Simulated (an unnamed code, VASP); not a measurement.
# TiSe2 in two plane-wave programs

Aim: how closely do two programs agree when they are given the same cell, functional and k mesh?

Program: the unnamed code. Level of theory: plane waves, with VASP 6.6.1 beside it; zone-centre phonons at PBEsol. Results are calculated unless marked as measured.

## (1) The structure

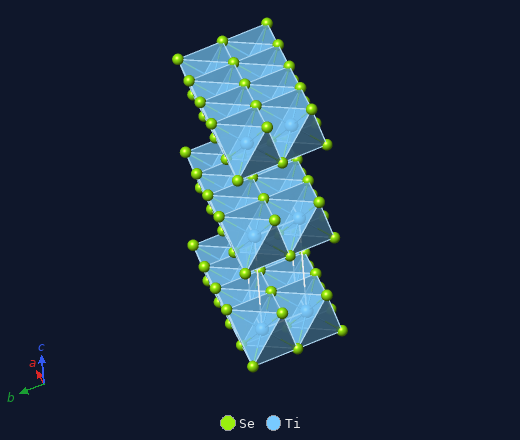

Start, viewed from a free direction; selenium green, titanium blue. 3×1×2 cells are drawn. Some periodic images of atoms are drawn too.

Coordinates:

```cif
data_structure
_symmetry_space_group_name_H-M 'P 1'
_symmetry_Int_Tables_number 1
_cell_length_a 3.4756
_cell_length_b 3.4756
_cell_length_c 5.9355
_cell_angle_alpha 90.000
_cell_angle_beta 90.000
_cell_angle_gamma 120.000
_cell_volume 62.10
loop_
_atom_site_label
_atom_site_type_symbol
_atom_site_fract_x
_atom_site_fract_y
_atom_site_fract_z
_atom_site_occupancy
Se1 Se 0.66667 0.33333 0.73923 1
Se2 Se 0.33333 0.66667 0.26077 1
Ti3 Ti 0.00000 0.00000 0.00000 1
```

## (2) the unnamed code: zone-centre phonons, PBEsol

The unnamed code runs on its default PAW (the set named soft_2) files.

Second derivatives magnify differences that forces hide, and they need a tight electronic threshold.

Input file input.yaml:

```yaml
crystal:
  lattice:
    - [3.4756418301, 0.0, 0.0]
    - [-1.737820915, 3.0099941194, 0.0]
    - [0.0, 0.0, 5.93554274]
  atoms:
    - { symbol: Se, position: [0.6666666667, 0.3333333333, 0.7392307447] }
    - { symbol: Se, position: [0.3333333333, 0.6666666667, 0.2607692553] }
    - { symbol: Ti, position: [0.0, 0.0, 0.0] }
hamiltonian:
  xc: pbesol
  pseudopotentials: { kind: paw }
kpoints:
  mp_grid: { grid: [14, 14, 8] }
scf:
  occupations: { method: gaussian, width: 0.05 }
phonons:
  method: dfpt
  qpoints: [[0, 0, 0]]
```

Launch:

```bash
> dft run input.yaml --threads 4 --pin off --max-ram 9216MiB --backend cpu --events-out ev --progress --plain --runs-dir out
```

Numbers of over 12 decimals in the logs are rounded to 6 here.

The program printed:

```text
Engine: dft, aarch64-unknown-linux-gnu
Pseudopotentials: kind: paw
Pseudopotential: Se, paw, valence charge 16, recommended cutoff 420 eV (normal), Se.paw
Pseudopotential: Ti, paw, valence charge 12, recommended cutoff 420 eV (normal), Ti.paw
Functional definition: PBEsol
  exchange = pbesol_x
  correlation = pbesol_c
Crystal: 3 atoms, lattice volume = 62.096 Å³
Basis set: ecut = 420 eV, 1213 PW (Γ), exchange–correlation on 48×48×80 points (8 copies of the dense FFT grid, shifted against one another)
Bands: 27, of which v1, the nominal top of the filled ones, is band 22 counted from 1 (21 counted from 0)
Symmetry: 12 space group operations
k-points: 429 of 1568 (irreducible under 2 space group operations, time reversal used)
Non-local potential: Se, projectors of the file, l = 0: 2, l = 1: 2, l = 2: 3, l = 3: 1
Non-local potential: Ti, projectors of the file, l = 0: 3, l = 1: 2, l = 2: 3, l = 3: 1
PAW form: soft (Blöchl's): semilocal exchange-correlation on the pseudo side does not see the compensation charge
PAW frozen core: Se, regenerated for the run's functional, and the local potential with it (the file was generated under x = pbe(κ = 0.804, μ = 0.219515), c = pbe(β = 0.066725))
PAW frozen core: Ti, regenerated for the run's functional, and the local potential with it (the file was generated under x = pbe(κ = 0.804, μ = 0.219515), c = pbe(β = 0.066725))
PAW one-centre angular grid: Se, 590 points (default); XC on 64 Gauss nodes
PAW one-centre angular grid: Ti, 590 points (default); XC on 64 Gauss nodes
Initial density: superposition of atomic densities (neutral atoms: chi_scale 0, normalization atom), corrected by the library's trained network
Initial wavefunctions: pseudopotential atomic-orbital guess
Functional: x = pbesol(κ = 0.804, μ = 0.123457), c = pbesol(β = 0.046)
SCF iter   1: F=—  HF=-13325.745515 eV  |F-HF|=—  |Δ(HF+E_count)|=         —  Δρ=5.18e-3  dr2=2.38e-2  ethr=1.77e-3  ⟨swp⟩=5.7  Hψ=42404  notcnv=0
preconditioner: auto → LDOS  [metal: Δε(μ)=0.003 eV  Ē_g=7.396 eV  σ=0.050 eV  W_gap=0.03  n_scr=22 (ndim 8)  ℏωp=18.8 eV  f_vac=0.021  D(μ)=0.88/eV (n_scr^D=2)  β→1.0]
SCF iter   2: F=—  HF=-13325.748700 eV  |F-HF|=—  |Δ(HF+E_count)|=   3.18e-3  Δρ=6.72e-3  dr2=5.24e-2  ethr=5.42e-5  ⟨swp⟩=2.1  Hψ=25933  notcnv=0  defer=355
SCF iter   3: F=—  HF=-13325.742587 eV  |F-HF|=—  |Δ(HF+E_count)|=   6.11e-3  Δρ=9.84e-4  dr2=1.51e-3  ethr=5.42e-5  ⟨swp⟩=2.0  Hψ=15523  notcnv=0  defer=355
SCF iter   4: F=—  HF=-13325.742400 eV  |F-HF|=—  |Δ(HF+E_count)|=   1.86e-4  Δρ=1.30e-4  dr2=2.61e-5  ethr=3.44e-6  ⟨swp⟩=2.1  Hψ=14244  notcnv=0  defer=355
SCF iter   5: F=—  HF=-13325.742389 eV  |F-HF|=—  |Δ(HF+E_count)|=   1.12e-5  Δρ=2.85e-5  dr2=5.01e-7  ethr=5.94e-8  ⟨swp⟩=2.0  Hψ=20243  notcnv=0  defer=355
SCF iter   6: F=—  HF=-13325.742390 eV  |F-HF|=—  |Δ(HF+E_count)|=   4.12e-7  Δρ=1.02e-5  dr2=8.04e-8  ethr=1.14e-9  ⟨swp⟩=2.0  Hψ=20260  notcnv=0  defer=355
SCF iter   7: F=—  HF=-13325.742390 eV  |F-HF|=—  |Δ(HF+E_count)|=   1.85e-8  Δρ=1.98e-6  dr2=9.58e-10  ethr=1.83e-10  ⟨swp⟩=3.0  Hψ=20911  notcnv=0  defer=355
SCF iter   8: F=—  HF=-13325.742390 eV  |F-HF|=—  |Δ(HF+E_count)|=   1.48e-9  Δρ=5.15e-7  dr2=6.43e-11  ethr=2.18e-12  ⟨swp⟩=2.0  Hψ=13818  notcnv=0  defer=355
SCF iter   9: F=-13325.742390 eV  HF=-13325.742390 eV  |F-HF|=0.00e0  |Δ(HF+E_count)|=  1.26e-10  Δρ=6.04e-8  dr2=1.03e-12  ethr=1.00e-12  ⟨swp⟩=7.7  Hψ=51154  notcnv=0
SCF 1 converged in 9 iterations: F = -13325.742390 eV  dr2 = 1.03e-12
  greatest PAW one-centre occupation: 1.000 electrons in one spin orbital (limit 2), on the Se atom at site 1 (counted from 0), in its partial waves of l = 2
DFPT response loops at Γ: preconditioner auto → Kerker (q_TF=auto, 2.576 Å⁻¹) (partly filled bands, converged f_vac=0.020); β = 1.00, the filter's whole step (`scf.mixing.beta` (0.50) is not read by the response loops under this deck's `scf.mixing.preconditioner`; to damp them name `kerker` or `kerker_dos`, under which they read `scf.mixing.beta`, and type it under 1.00, their step now; both keys bind the ground state too); Broyden in place of MSR1
SCF converged after 9 iterations
Free energy (F): -13325.742390 eV
Harris-Foulkes:  -13325.742390 eV  (|F-HF|=0.00e0)
Internal energy: -13325.741213 eV  (E = F + TS)
E sigma→0 (E₀):  -13325.741801 eV
Entropy (-TS):   -0.001177 eV (-0.392 meV/atom)
Fermi energy:    10.235809 eV
--- Per-component energies (eV) ---
  E_band       = -898.027968
  E_kinetic    = 510.418506
  E_local      = -5601.387068  (includes V_loc(G=0)·N_el)
  E_nonlocal   = -1177.426393
  E_hartree    = 2711.568745
  E_xc         = -304.844732
  E_vxc        = -319.644885  (∫ρ·V_xc dr)
  E_paw        = -4757.132486  (= ΣΔE_a)
  E_vpaw       = 266.875465  (= ΣTr[D̂ρ^β])
  E_aug_tail   = -0.001076  (compensation charges beyond the density's cutoff)
  E_ewald      = -4709.092993
  E_core_change = 2.156285  (= ΣΔE_core)
  E_smearing   = -0.001177  (= −TS)
  E_closure    = 0.000000  (closes the sum)
  Σ components = -13325.742390   (vs F -13325.742390, Δ=0.00e0)
--- Band table (eV; the first three rows and the last of 429) ---
  k-point 0: bands = [... 18 lower, 8.0013, 10.4948, 10.7489, 10.7489, 10.7980, 10.8770, 10.8770, 13.6537, ... 1 higher]
  k-point 1: bands = [... 18 lower, 8.0107, 9.8844, 10.7446, 10.7446, 10.8367, 10.8367, 11.1377, 13.7130, ... 1 higher]
  k-point 2: bands = [... 18 lower, 8.0338, 8.9642, 10.7212, 10.7212, 10.7564, 10.7564, 11.3713, 13.8538, ... 1 higher]
  k-point 428: bands = [... 18 lower, 6.9962, 7.2123, 7.6655, 8.2995, 11.2573, 11.7423, 11.9735, 12.8721, ... 1 higher]
--- Phonons (Γ-DFPT): 4 representative perturbations + reference, on 429 of 1568 k-points (Σ response iterations 13) ---
  k mesh reduced under 2 symmetry operations, with k and −k counted as one. Each operation leaves every solved perturbation unchanged. A smaller set is not used because it would not reduce the number of displacements times k-points to solve
  ASR residual: 2.092e-5 → 0.000e0 eV/Å²; symmetrization residual: 1.465e-5 eV/Å²
  ASR residual per site (eV/Å²): 2.09e-5 2.09e-5 6.40e-6
  Γ frequencies (cm⁻¹): 0.00 0.00 0.00 139.05 139.05 157.40 157.40 198.65 307.82
  non-analytic LO–TO correction: not included (Born effective charges unavailable; polar crystals: no LO–TO splitting at Γ)
--- Phonons (arbitrary-q DFPT): 1 explicit q-point ---
  q = [0, 0, 0] (of the zone-centre solve; hermiticity 1.25e-6, symmetrization 5.72e-7): -0.00 0.00 0.00 139.05 139.05 157.40 157.40 198.65 307.82
  sum rule: each row above includes the acoustic sum rule's correction from the zone centre's row sums; it moved no ω² by more than (0.27 cm⁻¹)²
```

The job ended after 2.5 min (4 threads of Arm Neoverse N1, shared host; peak memory 2.4 GiB).

Reading the cycles: dr2 is the Hartree energy of the density residual (eV), the measure of convergence; HF is the Harris–Foulkes estimate of the energy, which meets the free energy F at convergence.

(Part 1 of 2 ends here.)

[Lines on the potential files, build, host, timing and source positions are cut from VASP's logs without a mark.]

[Logs are printed without paths, hosts, clocks, repeated set-up lines and the standing remarks that a program may print on its own settings, such as how far it seeks lower states.]

[Hosts, paths, dates, database ids (printed as entryN), source tags and the programs' standing remarks are cut or masked in the printed files.]
